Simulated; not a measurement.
# FeCo (Wairauite): which magnetic order is lowest, part 2 of 2

Wanted: the moments of FeCo (Wairauite) and the energy of each order that was tried.

Plane-wave spin-polarised DFT; first run at PBEsol; each input names its own settings.

So far, largest site moment (μB): step 2 (order 1, typed as ferro ++) 2.80; step 3 (start moments [2.8, -2.0] μB, initial order ferri +-) 2.80.

## 4. Order 3, typed as antiferro q=(1/2,1/2,1/2) +−+− (continued)

Level of this step: PBEsol; plane-wave spin-polarised DFT, collinear, default PAW files, self-consistent single point.

Site moment by atom:

| atom | site moment (μB) |
| --- | --- |
| Fe1 | 2.79 |
| Fe2 | -2.79 |
| Co3 | 0.00 |
| Co4 | 0.00 |

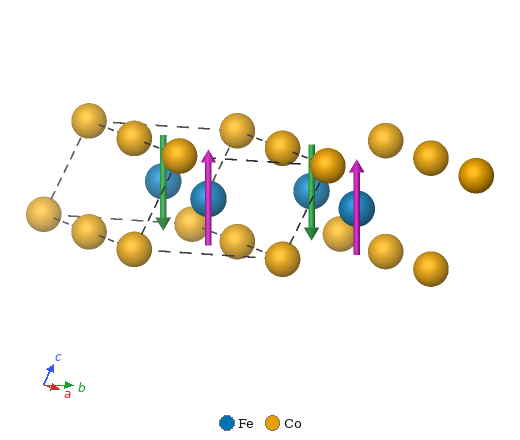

Site moment as arrows, the longest 2.79 μB. Up and down stand for the sign. Arrows give size and sign along the axis of quantisation, drawn up and down the page. The two directions have two colours. 1×2×1 cells are drawn. Some periodic images of atoms are drawn too.

The run ends antiferromagnetic, with moments up to 2.79 μB; some typed moments fell under 0.15 μB, 216 meV an atom above the first run in free energy.

## 5. Start 4: antiferro q=(0,0,1/2) +−+−

A self-consistent run from these starting moments shows which magnetic state they lead to.

The cell is doubled to 4 atoms to hold this order.

This run holds the same structure in another cell (a 5.714 → 2.857 Å, b 4.040 → 2.857 Å, c 4.040 → 5.714 Å, α 60.0 → 90.0°, β 45.0 → 90.0°, γ 45.0 → 90.0°).

input.yaml reads:

```yaml
crystal:
  lattice:
    - [2.857, 0.0, 0.0]
    - [0.0, 2.857, 0.0]
    - [0.0, 0.0, 5.714]
  atoms:
    - { symbol: Fe, position: [0.5, 0.5, 0.25], spin: 2.8 }
    - { symbol: Fe, position: [0.5, 0.5, 0.75], spin: -2.8 }
    - { symbol: Co, position: [0.0, 0.0, 0.0], spin: 2.0 }
    - { symbol: Co, position: [0.0, 0.0, 0.5], spin: -2.0 }
magnetization:
  spin_polarized: true
kpoints:
  mp_grid: { grid: [14, 14, 7] }
hamiltonian:
  xc: pbesol
scf:
  occupations: { method: fermi_dirac, width: 0.1 }
  lower_state_search: "off"
checkpoint:
  write: ground.run
  compress: false
  write_wavefunctions: false
  write_every: 100000
```

The run is started by

```bash
> dft run input.yaml --threads 4 --pin off --max-ram 8192MiB --backend cpu --events-out ev --progress --plain --runs-dir out
```

Numbers of over 12 decimals in the logs are rounded to 6 here.

What it wrote:

```text
[...]
Crystal: 4 atoms, lattice volume = 46.640 Å³
Basis set: ecut = 420 eV, 927 PW (Γ)
Bands: 46, of which v1, the nominal top of the filled ones, is band 33 counted from 1 (32 counted from 0)
Symmetry: 8 space group operations
[...]
k-points: 144 of 1372 (time reversal used)
[...]
Starting moments: Σ|m| = 9.6 μB on 4 of 4 sites
[...]
Absolute magnetization: 7.6809 μB (∫|ρ↑−ρ↓|, with the PAW one-centre terms)
[...]
Per-site moments (μB) at R_I (Å): [(2.795181, 1.020622), (-2.795181, 1.020622), (0.896594, 1.020622), (-0.896594, 1.020622)]
Free energy (F): -19082.844170 eV
[...]
Internal energy: -19082.684478 eV  (E = F + TS)
E sigma→0 (E₀):  -19082.764324 eV
Entropy (-TS):   -0.159693 eV (-39.923 meV/atom)
Fermi energy:    17.674286 eV
[...]
[key lines of the parts left out:]
SCF converged after 21 iterations
Magnetization: 0.0000 μB (33.0000 up, 33.0000 down)
```

Run time: 14 s. Hardware: 4 threads of Arm Neoverse V1, shared host; peak memory 0.6 GiB; 55 s of CPU time.

The run ends antiferromagnetic, with moments up to 2.80 μB, 225 meV an atom above the first run in free energy.

## 6. Run 5 (antiferro q=(0,1/2,1/2) +−+−)

The cell is doubled to 4 atoms to hold this order.

This run holds the same structure in another cell (b 2.857 → 5.714 Å, c 5.714 → 4.040 Å, α 90.0 → 45.0°).

input.yaml, the sections that differ from step 5:

```yaml
crystal:
  lattice:
    - [2.857, 0.0, 0.0]
    - [0.0, 5.714, 0.0]
    - [0.0, 2.857, 2.857]
  atoms:
    - { symbol: Fe, position: [0.5, 0.0, 0.5], spin: 2.8 }
    - { symbol: Fe, position: [0.5, 0.5, 0.5], spin: -2.8 }
    - { symbol: Co, position: [0.0, 0.0, 0.0], spin: 2.0 }
    - { symbol: Co, position: [0.0, 0.5, 0.0], spin: -2.0 }
kpoints:
  mp_grid: { grid: [14, 7, 14] }
# magnetization, hamiltonian, scf, checkpoint: as in step 5
```

What it wrote:

```text
[...]
Crystal: 4 atoms, lattice volume = 46.640 Å³
Basis set: ecut = 420 eV, 929 PW (Γ)
Bands: 46, of which v1, the nominal top of the filled ones, is band 33 counted from 1 (32 counted from 0)
Symmetry: 8 space group operations
[...]
k-points: 256 of 1372
[...]
Starting moments: Σ|m| = 9.6 μB on 4 of 4 sites
[...]
Absolute magnetization: 6.8738 μB (∫|ρ↑−ρ↓|, with the PAW one-centre terms)
[...]
Per-site moments (μB) at R_I (Å): [(2.687205, 1.020622), (-2.687205, 1.020622), (0.639169, 1.020622), (-0.639169, 1.020622)]
Free energy (F): -19082.673798 eV
[...]
Internal energy: -19082.468539 eV  (E = F + TS)
E sigma→0 (E₀):  -19082.571169 eV
Entropy (-TS):   -0.205259 eV (-51.315 meV/atom)
Fermi energy:    17.659226 eV
[...]
[key lines of the parts left out:]
SCF converged after 32 iterations
Magnetization: 0.0000 μB (33.0000 up, 33.0000 down)
```

Run time: 21 s. Hardware: 4 threads; peak memory 0.86 GiB; 84 s of CPU time.

The run ends antiferromagnetic, with moments up to 2.69 μB, 268 meV an atom above the first run in free energy.

## 7. Ranking

Lowest of the starts tried; no proof of the ground state; «order kept» is no where a typed moment turned over or fell under 0.15 μB. Ranking, by row:

| typed order | final state | order kept | energy over the lowest (meV an atom) | energy (meV a magnetic atom) | largest moment (μB) | net moment (μB a cell) | atoms |
| --- | --- | --- | --- | --- | --- | --- | --- |
| ferri +- | ferromagnetic | no | 0 | 0 | 2.795 | 4.523 | 2 |
| ferro ++ | ferromagnetic | yes | 0 | 0 | 2.795 | 4.523 | 2 |
| antiferro q=(1/2,1/2,1/2) +-+- | antiferromagnetic | no | 216.3 | 216.3 | 2.793 | 0 | 4 |
| antiferro q=(0,0,1/2) +-+- | antiferromagnetic | yes | 225.2 | 225.2 | 2.795 | 0 | 4 |
| antiferro q=(0,1/2,1/2) +-+- | antiferromagnetic | yes | 267.7 | 267.7 | 2.687 | 0 | 4 |

## 8. What came out

```json
{
 "lowest state found": "ferromagnetic (typed ferri +−)",
 "largest site moment in that state": "2.80 μB",
 "net moment a cell in that state": "4.52 μB",
 "next state": "antiferromagnetic, 216 meV a magnetic atom higher"
}
```

**Reading.** Of the runs that finished, the ferromagnetic state from the start «ferri +−» lies lowest, with moments up to 2.80 μB, 216 meV a magnetic atom below the next, an antiferromagnetic state. 2 of 5 starts lost or turned typed moments, so their energies belong to the state reached, not the one typed.

**Limits.** Only free energies at a smearing of 0.1 eV are compared; with states at the Fermi level the differences shift at zero width. Only 4 distinct end states were reached, which is no proof of the ground state: further patterns and wavevectors are not in the ranking. The cell is a database entry; whether it is the phase that this substance takes at low temperature was not checked, so the results belong to this structure alone. The program's own search for lower states was off in the run that this rests on.

[Logs and program files are shortened in this print: banners, set-up blocks, solver, clock and traceback lines can be left out without a mark of their own.]

[Logs are printed without paths, hosts, clocks, repeated set-up lines and the standing remarks that a program may print on its own settings, such as how far it seeks lower states.]

[Hosts, paths, dates, database ids (printed as entryN), source tags and the programs' standing remarks are cut or masked in the printed files.]

[Where a cell is said to come from a database of computed structures, the database is the Materials Project.]
